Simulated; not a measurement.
## SnAs (Fm-3m): Migdal–Eliashberg transition temperature

Wanted: λ, ω_log and Tc of SnAs (Fm-3m). The cell shown first is a relaxed one, from steps not shown here.

Calculated with an electronic-structure code; DFT PBEsol, scalar-relativistic, plane waves, PAW.

The experiments to compare with:

For SnAs (impurity phase in nominal Na0.8Sn2As2 polycrystal), “Enhanced superconductivity by Na doping in SnAs-based layered compound Na1+xSn2-xAs2” (2019, arxiv:1907.09287) gives, by four-probe resistivity: superconducting transition temperature (upper resistivity drop, assigned to SnAs secondary phase) 3 K.

## Step 1: The cell after earlier relaxation steps

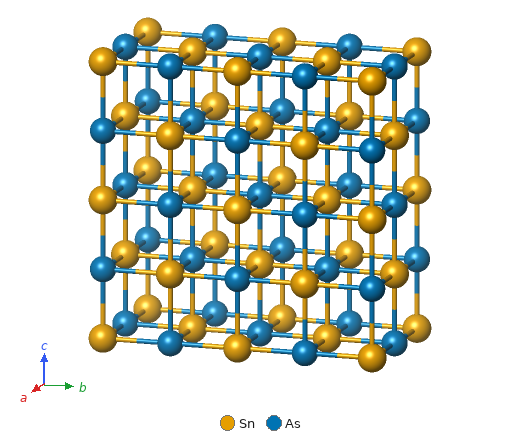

The starting structure, seen slightly off an axis (tin orange, arsenic blue). 1×2×2 cells are drawn. This picture shows the conventional cell, with its axes. Some periodic images of atoms are drawn too.

## Step 2: Resistivity: q 2×2×2, k 6×6×6, scattering 12×12×12

The run that gives the couplings also evaluates McMillan's and Allen and Dynes's formulas and, where asked, the Eliashberg equations, over a range of μ*.

File input.yaml:

```yaml
crystal:
  lattice:
    - [0.0, 2.8575090151, 2.8575090151]
    - [2.8575090151, 0.0, 2.8575090151]
    - [2.8575090151, 2.8575090151, 0.0]
  atoms:
    - { symbol: Sn, position: [0.0, 0.0, 0.0] }
    - { symbol: As, position: [0.5, 0.5, 0.5] }
kpoints:
  mp_grid: { grid: [6, 6, 6] }
hamiltonian:
  xc: pbesol
scf:
  occupations: { method: methfessel_paxton, width: 0.2 }
output:
  eigenvalues: true
phonons:
  method: dfpt
  qmesh: [2, 2, 2]
  temperatures: { t_max: 1000, t_step: 50 }
  qpath:
    path:
      - [[0.0, 0.0, 0.0], [0.5, 0.0, 0.5], [0.625, 0.25, 0.625]]
      - [[0.375, 0.375, 0.75], [0.0, 0.0, 0.0], [0.5, 0.5, 0.5], [0.5, 0.25, 0.75], [0.5, 0.0, 0.5]]
    npoints: 10
  electrical_resistivity:
    mesh: [12, 12, 12]
    temperatures: [20.0, 50.0, 80.0, 100.0, 150.0, 200.0, 273.0, 300.0, 400.0, 500.0, 600.0, 800.0]
  superconductivity: { mesh: [12, 12, 12] }
```

The run is started by

```
dft run input.yaml --threads 4 --pin off --max-ram 10240MiB --backend cpu --events-out ev --progress --plain --runs-dir out
```

Numbers of over 12 decimals in the logs are rounded to 6 here.

The log of the run:

```text
Engine: dft, x86_64-unknown-linux-gnu
Pseudopotentials: kind: paw
Pseudopotential: Sn, paw, valence charge 14, recommended cutoff 420 eV (normal), Sn.paw
Pseudopotential: As, paw, valence charge 15, recommended cutoff 420 eV (normal), As.paw
Functional definition: PBEsol
  exchange = pbesol_x
  correlation = pbesol_c
Crystal: 2 atoms, lattice volume = 46.665 Å³
Basis set: ecut = 420 eV, 941 PW (Γ), exchange–correlation on 60×60×60 points (8 copies of the dense FFT grid, shifted against one another)
Bands: 19, of which v1, the nominal top of the filled ones, is band 15 counted from 1 (14 counted from 0)
Symmetry: 48 space group operations
k-points: 16 of 216
Non-local potential: Sn, projectors of the file, l = 0: 2, l = 1: 2, l = 2: 2, l = 3: 2
Non-local potential: As, projectors of the file, l = 0: 2, l = 1: 2, l = 2: 3, l = 3: 1
PAW form: soft (Blöchl's): semilocal exchange-correlation on the pseudo side does not see the compensation charge
PAW frozen core: Sn, regenerated for the run's functional, and the local potential with it (the file was generated under x = pbe(κ = 0.804, μ = 0.219515), c = pbe(β = 0.066725))
PAW frozen core: As, regenerated for the run's functional, and the local potential with it (the file was generated under x = pbe(κ = 0.804, μ = 0.219515), c = pbe(β = 0.066725))
PAW one-centre angular grid: Sn, 590 points (default); XC on 64 Gauss nodes
PAW one-centre angular grid: As, 590 points (default); XC on 64 Gauss nodes
Initial density: superposition of atomic densities (neutral atoms: chi_scale 0, normalization atom), corrected by the library's trained network
Initial wavefunctions: pseudopotential atomic-orbital guess
Functional: x = pbesol(κ = 0.804, μ = 0.123457), c = pbesol(β = 0.046)
SCF iter   1: F=—  HF=-10762.939597 eV  |F-HF|=—  |Δ(HF+E_count)|=         —  Δρ=3.55e-3  dr2=9.53e-3  ethr=1.77e-3  ⟨swp⟩=5.4  Hψ=1385  notcnv=0
preconditioner: auto → none  [insulator: Δε(μ)=0.145 eV  Ē_g=18.333 eV  σ=0.200 eV  W_gap=0.56  n_scr=14 (ndim 8)  ℏωp=23.7 eV  f_vac=0.000  D(μ)=0.94/eV (n_scr^D=8)  ε∞_Penn≈2.7]
SCF iter   2: F=—  HF=-10762.935424 eV  |F-HF|=—  |Δ(HF+E_count)|=   4.17e-3  S|Δr|=    0.00e0  Δρ=1.66e-3  dr2=1.97e-3  ethr=3.29e-5  ⟨swp⟩=1.9  Hψ=495  notcnv=0
SCF iter   3: F=—  HF=-10762.934887 eV  |F-HF|=—  |Δ(HF+E_count)|=   5.37e-4  S|Δr|=    0.00e0  Δρ=3.65e-4  dr2=6.77e-5  ethr=6.79e-6  ⟨swp⟩=2.8  Hψ=440  notcnv=0
SCF iter   4: F=—  HF=-10762.934862 eV  |F-HF|=—  |Δ(HF+E_count)|=   2.50e-5  S|Δr|=    0.00e0  Δρ=9.49e-5  dr2=1.66e-6  ethr=2.33e-7  ⟨swp⟩=2.1  Hψ=527  notcnv=0
SCF iter   5: F=—  HF=-10762.934864 eV  |F-HF|=—  |Δ(HF+E_count)|=   2.12e-6  S|Δr|=    0.00e0  Δρ=2.50e-5  dr2=1.03e-7  ethr=5.74e-9  ⟨swp⟩=2.4  Hψ=436  notcnv=0
SCF iter   6: F=—  HF=-10762.934864 eV  |F-HF|=—  |Δ(HF+E_count)|=   1.43e-7  S|Δr|=    0.00e0  Δρ=2.37e-6  dr2=1.06e-9  ethr=3.55e-10  ⟨swp⟩=2.3  Hψ=401  notcnv=0
SCF iter   7: F=—  HF=-10762.934864 eV  |F-HF|=—  |Δ(HF+E_count)|=  8.19e-10  S|Δr|=    0.00e0  Δρ=8.72e-7  dr2=2.54e-10  ethr=3.65e-12  ⟨swp⟩=2.0  Hψ=462  notcnv=0
SCF iter   8: F=-10762.934864 eV  HF=-10762.934864 eV  |F-HF|=3.64e-12  |Δ(HF+E_count)|=  1.64e-10  S|Δr|=    0.00e0  Δρ=1.34e-7  dr2=6.89e-12  ethr=1.00e-12  ⟨swp⟩=5.8  Hψ=1478  notcnv=0
SCF 1 converged in 8 iterations: F = -10762.934864 eV  dr2 = 6.89e-12
  greatest PAW one-centre occupation: 0.999 electrons in one spin orbital (limit 2), on the As atom at site 1 (counted from 0), in its partial waves of l = 2
phonons: the bands overlap, so this run is a metal and interpolates without the dipole-dipole term. If the crystal is really an insulator or semiconductor, its LO-TO splitting is missing
NSCF: frozen V_eff on 16 k-points
NSCF: frozen V_eff on 30 k-points
DFPT response loops at q = (0, 0, 0) (fractional): preconditioner auto → Kerker (q_TF=auto, 2.520 Å⁻¹) (partly filled bands, converged f_vac=0.000); β = 1.00, the filter's whole step (`scf.mixing.beta` (0.50) is not read by the response loops under this deck's `scf.mixing.preconditioner`; to damp them name `kerker` or `kerker_dos`, under which they read `scf.mixing.beta`, and type it under 1.00, their step now; both keys bind the ground state too); Broyden in place of MSR1
NSCF: frozen V_eff on 136 k-points
DFPT response loops at q = (0, 0, -0.5) (fractional): mixed as the last ones told, above
NSCF: frozen V_eff on 92 k-points
DFPT response loops at q = (0, -0.5, -0.5) (fractional): mixed as the last ones told, above
SCF iter   1: F=—  HF=-10762.939597 eV  |F-HF|=—  |Δ(HF+E_count)|=         —  Δρ=3.55e-3  dr2=9.53e-3  ethr=1.77e-3  ⟨swp⟩=5.4  Hψ=1385  notcnv=0
SCF iter   2: F=—  HF=-10762.935424 eV  |F-HF|=—  |Δ(HF+E_count)|=   4.17e-3  S|Δr|=    0.00e0  Δρ=1.66e-3  dr2=1.97e-3  ethr=3.29e-5  ⟨swp⟩=1.9  Hψ=495  notcnv=0
SCF iter   3: F=—  HF=-10762.934887 eV  |F-HF|=—  |Δ(HF+E_count)|=   5.37e-4  S|Δr|=    0.00e0  Δρ=3.65e-4  dr2=6.77e-5  ethr=6.79e-6  ⟨swp⟩=2.8  Hψ=440  notcnv=0
SCF iter   4: F=—  HF=-10762.934862 eV  |F-HF|=—  |Δ(HF+E_count)|=   2.50e-5  S|Δr|=    0.00e0  Δρ=9.49e-5  dr2=1.66e-6  ethr=2.33e-7  ⟨swp⟩=2.1  Hψ=527  notcnv=0
SCF iter   5: F=—  HF=-10762.934864 eV  |F-HF|=—  |Δ(HF+E_count)|=   2.12e-6  S|Δr|=    0.00e0  Δρ=2.50e-5  dr2=1.03e-7  ethr=5.74e-9  ⟨swp⟩=2.4  Hψ=436  notcnv=0
SCF iter   6: F=—  HF=-10762.934864 eV  |F-HF|=—  |Δ(HF+E_count)|=   1.43e-7  S|Δr|=    0.00e0  Δρ=2.37e-6  dr2=1.06e-9  ethr=3.55e-10  ⟨swp⟩=2.3  Hψ=401  notcnv=0
SCF iter   7: F=—  HF=-10762.934864 eV  |F-HF|=—  |Δ(HF+E_count)|=  8.19e-10  S|Δr|=    0.00e0  Δρ=8.72e-7  dr2=2.54e-10  ethr=3.65e-12  ⟨swp⟩=2.0  Hψ=462  notcnv=0
SCF iter   8: F=-10762.934864 eV  HF=-10762.934864 eV  |F-HF|=5.46e-12  |Δ(HF+E_count)|=  1.64e-10  S|Δr|=    0.00e0  Δρ=1.34e-7  dr2=6.96e-12  ethr=1.00e-12  ⟨swp⟩=1.9  Hψ=938  notcnv=0
SCF 2 converged in 8 iterations: F = -10762.934864 eV  dr2 = 6.96e-12
NSCF: frozen V_eff on 16 k-points
NSCF: frozen V_eff on 29 k-points
[...]
SCF converged after 8 iterations
Stability not checked: this state was not tested for a lower state beside it, because cold or Methfessel-Paxton smearing, or corrected tetrahedra, fill the levels in a way that the test cannot read (fill_not_monotonic; see scf.lower_state_search)
Free energy (F): -10762.934864 eV
Harris-Foulkes:  -10762.934864 eV  (|F-HF|=3.64e-12)
Internal energy: -10762.937391 eV  (E = F + TS)
E sigma→0 (E₀):  -10762.935496 eV
Entropy (-TS):   0.002527 eV (1.264 meV/atom)
Fermi energy:    10.694887 eV
--- Per-component energies (eV) ---
  E_band       = -299.669011
  E_kinetic    = 290.458945
  E_local      = -2471.182629  (includes V_loc(G=0)·N_el)
[...]
Hall coefficient in a weak field at 20 K (a third of the trace): -1.941e-10 m³/C (as a tensor it moves by 16.4 % between the two finest meshes); by each state's relaxation time: -1.879e-10 m³/C; by a constant relaxation time: -1.837e-10 m³/C
  mean free path at 50 K (of a tensor a third of its trace): 249 nm by what each carries, 209 by the Fermi surface alone
  Hall coefficient in a weak field at 50 K (a third of the trace): -2.027e-10 m³/C (as a tensor it moves by 15.2 % between the two finest meshes); by each state's relaxation time: -1.918e-10 m³/C; by a constant relaxation time: -1.832e-10 m³/C
  mean free path at 80 K (of a tensor a third of its trace): 74.2 nm by what each carries, 66.8 by the Fermi surface alone
  Hall coefficient in a weak field at 80 K (a third of the trace): -1.939e-10 m³/C (as a tensor it moves by 13.7 % between the two finest meshes); by each state's relaxation time: -1.883e-10 m³/C; by a constant relaxation time: -1.828e-10 m³/C
  mean free path at 100 K (of a tensor a third of its trace): 48.4 nm by what each carries, 45.0 by the Fermi surface alone
  Hall coefficient in a weak field at 100 K (a third of the trace): -1.885e-10 m³/C (as a tensor it moves by 13.0 % between the two finest meshes); by each state's relaxation time: -1.858e-10 m³/C; by a constant relaxation time: -1.826e-10 m³/C
  mean free path at 150 K (of a tensor a third of its trace): 26.5 nm by what each carries, 25.3 by the Fermi surface alone
  Hall coefficient in a weak field at 150 K (a third of the trace): -1.836e-10 m³/C (as a tensor it moves by 12.3 % between the two finest meshes); by each state's relaxation time: -1.832e-10 m³/C; by a constant relaxation time: -1.823e-10 m³/C
  mean free path at 200 K (of a tensor a third of its trace): 18.7 nm by what each carries, 18.0 by the Fermi surface alone
  Hall coefficient in a weak field at 200 K (a third of the trace): -1.825e-10 m³/C (as a tensor it moves by 12.1 % between the two finest meshes); by each state's relaxation time: -1.825e-10 m³/C; by a constant relaxation time: -1.821e-10 m³/C
  mean free path at 273 K (of a tensor a third of its trace): 13.2 nm by what each carries, 12.7 by the Fermi surface alone
  Hall coefficient in a weak field at 273 K (a third of the trace): -1.821e-10 m³/C (as a tensor it moves by 12.0 % between the two finest meshes); by each state's relaxation time: -1.824e-10 m³/C; by a constant relaxation time: -1.821e-10 m³/C
  mean free path at 300 K (of a tensor a third of its trace): 12.0 nm by what each carries, 11.5 by the Fermi surface alone
  Hall coefficient in a weak field at 300 K (a third of the trace): -1.821e-10 m³/C (as a tensor it moves by 12.0 % between the two finest meshes); by each state's relaxation time: -1.824e-10 m³/C; by a constant relaxation time: -1.821e-10 m³/C
  mean free path at 400 K (of a tensor a third of its trace): 8.85 nm by what each carries, 8.51 by the Fermi surface alone
  Hall coefficient in a weak field at 400 K (a third of the trace): -1.822e-10 m³/C (as a tensor it moves by 12.0 % between the two finest meshes); by each state's relaxation time: -1.825e-10 m³/C; by a constant relaxation time: -1.822e-10 m³/C
  mean free path at 500 K (of a tensor a third of its trace): 7.04 nm by what each carries, 6.76 by the Fermi surface alone
  Hall coefficient in a weak field at 500 K (a third of the trace): -1.823e-10 m³/C (as a tensor it moves by 11.9 % between the two finest meshes); by each state's relaxation time: -1.827e-10 m³/C; by a constant relaxation time: -1.823e-10 m³/C
  mean free path at 600 K (of a tensor a third of its trace): 5.84 nm by what each carries, 5.61 by the Fermi surface alone
  Hall coefficient in a weak field at 600 K (a third of the trace): -1.824e-10 m³/C (as a tensor it moves by 11.7 % between the two finest meshes); by each state's relaxation time: -1.828e-10 m³/C; by a constant relaxation time: -1.824e-10 m³/C
  mean free path at 800 K (of a tensor a third of its trace): 4.36 nm by what each carries, 4.17 by the Fermi surface alone
  Hall coefficient in a weak field at 800 K (a third of the trace): -1.826e-10 m³/C (as a tensor it moves by 11.3 % between the two finest meshes); by each state's relaxation time: -1.831e-10 m³/C; by a constant relaxation time: -1.825e-10 m³/C
  the resistivity times a path that all electrons share, by the Fermi surface of the deck's mesh alone (a third of the trace): 9.732e-16 Ω·m²
  not converged in the mesh (λ; λ_tr; the resistivity at 20 K by 24.19 %; the resistivity at 50 K by 43.11 %; the resistivity at 80 K by 43.48 %; the resistivity at 100 K by 43.69 %; the resistivity at 150 K by 44.14 %; the resistivity at 200 K by 44.61 %; the resistivity at 273 K by 45.39 %; the resistivity at 300 K by 45.72 %; the resistivity at 400 K by 47.09 %; the resistivity at 500 K by 48.57 %; the resistivity [...]
  vibrations of 8 cells: unjudged by the run; compare a larger repeat
  the changes of the potential over all sites missed a rigid shift's by 0.00 % (the site terms' by 0.01 %)
  at the force constants' own smearing the fine mesh and the k-points of their solves give squared frequencies that differ by 43.7 % of the larger at the most, at (0, -0.5, -0.5)
--- Superconductivity: potentials and phonons of a 2×2×2 supercell ---
           mesh         λ    ħω_log (meV)  μ* declared at (meV)
       12×12×12    0.4774          13.977               15.052
          6×6×6    0.5522          14.065               15.053
          3×3×3    0.6597          13.763               15.103
  λ by the species' shares of the modes' patterns: Sn 0.1987, As 0.2788
  with the Fermi level up to 20.0 meV (the hardest mode) off, states and modes as they are: density of states 0.3293 to 0.3365 /eV of one spin and cell, λ 0.4725 to 0.4827
  transition temperature on the deck's mesh (K), isotropic and anisotropic, restricted to the Fermi surface (FSR) and over the full bandwidth (FBW), and the last with the density of states resolved in a narrower window:
        μ*   McMillan   Allen–Dynes      iso. FSR      iso. FBW    aniso. FSR    aniso. FBW  narrow window
      0.08      2.216         2.262         2.133         2.133         2.162         2.162          2.162
      0.10      1.631         1.662         1.527         1.527         1.554         1.554          1.554
      0.12      1.143         1.163         1.040         1.040         1.064         1.064          1.064
      0.13      0.935         0.951         0.840         0.840         0.862         0.862          0.862
      0.14      0.752         0.765         0.666         0.666         0.687         0.687          0.687
      0.16      0.457         0.464         0.395         0.395         0.412         0.412          0.412
      0.20      0.118         0.120         0.100         0.100         0.109         0.109          0.109
  isotope coefficients −∂ln Tc/∂ln M under μ* = 0.13, the force constants as they are, of the isotropic transitions restricted to the Fermi surface and over the full bandwidth: Sn 0.126 and 0.126, As 0.186 and 0.186
  gaps at the Fermi level over the full bandwidth under μ* = 0.1, 0.388 K: 0.176 to 0.299 meV
  gaps at the Fermi level over the full bandwidth under μ* = 0.13, 0.216 K: 0.092 to 0.171 meV
  gaps at the Fermi level over the full bandwidth under μ* = 0.16, 0.103 K: 0.041 to 0.085 meV
  not converged in the mesh (λ, the transition temperature): between neighbouring meshes, the two finest first, λ moves by 15.66 % and 19.47 % and the anisotropic transition temperature over the full bandwidth at μ* = 0.13 by 112.00 % and 94.52 %; converged means that the two finest part by at most 2.00 % and 5.00 %
  vibrations of 8 cells: unjudged by the run; compare a larger repeat
  the changes of the potential over all sites missed a rigid shift's by 0.00 % (the site terms' by 0.01 %)
  at the force constants' own smearing the fine mesh and the k-points of their solves give squared frequencies that differ by 43.7 % of the larger at the most, at (0, -0.5, -0.5)
```

Wall time 28 s (4 threads of Intel Xeon Platinum 8559C (Emerald Rapids), shared host); peak memory 1.7 GiB.

Reading the cycles: dr2 is the Hartree energy of the density residual (eV), the measure of convergence; HF is the Harris–Foulkes estimate of the energy, which meets the free energy F at convergence.

This step gave:

- volume per atom: 23.33 Å³
- metallic on mesh: yes
- gap on the k-mesh: 0 eV
- zero point energy: 0.03817 eV/cell
- share of imaginary modes in the plain interpolation between solved wavevectors: 0
- highest frequency, solved or plainly interpolated: 155.4 cm⁻¹
- Debye temperature (second moment): 196 K
- resistivity at 300 K: 8.453 μΩ cm
- coupling constant λ: 0.4774
- density of states at the Fermi level: 0.3328 states/eV a spin and cell
- log mean phonon energy ħω_log: 13.98 meV
- transport coupling constant λ_tr: 0.5242, 0.5242, 0.5242 (xx, yy, zz)
- Drude plasma energy: 8.491, 8.491, 8.491 eV (xx, yy, zz)
- resistivity times mean free path: 9.732, 9.732, 9.732 × 10⁻¹⁶ Ω m² (xx, yy, zz)
- second-moment phonon energy ħω₂: 15.05 meV
- coupling λ by branch: 0.0374, 0.0537, 0.0605, 0.123, 0.1, 0.102 (branches by rank of frequency)

Transition temperatures:

```csv
μ*,McMillan Tc (K),Allen–Dynes Tc (K),isotropic Fermi-surface Tc (K),isotropic full bandwidth Tc (K),anisotropic Fermi-surface Tc (K),anisotropic full bandwidth Tc (K),anisotropic narrow window Tc (K)
0.08,2.22,2.26,2.13,2.13,2.16,2.16,2.16
0.1,1.63,1.66,1.53,1.53,1.55,1.55,1.55
0.12,1.14,1.16,1.04,1.04,1.06,1.06,1.06
0.13,0.935,0.951,0.84,0.84,0.862,0.862,0.862
0.14,0.752,0.765,0.666,0.666,0.687,0.687,0.687
0.16,0.457,0.464,0.395,0.395,0.412,0.412,0.412
0.2,0.118,0.12,0.1,0.1,0.109,0.109,0.109
```

(Continued in part 2 of 2.)

[Logs are printed without paths, hosts, clocks, repeated set-up lines and the standing remarks that a program may print on its own settings, such as how far it seeks lower states.]

[Hosts, paths, dates, database ids (printed as entryN), source tags and the programs' standing remarks are cut or masked in the printed files.]
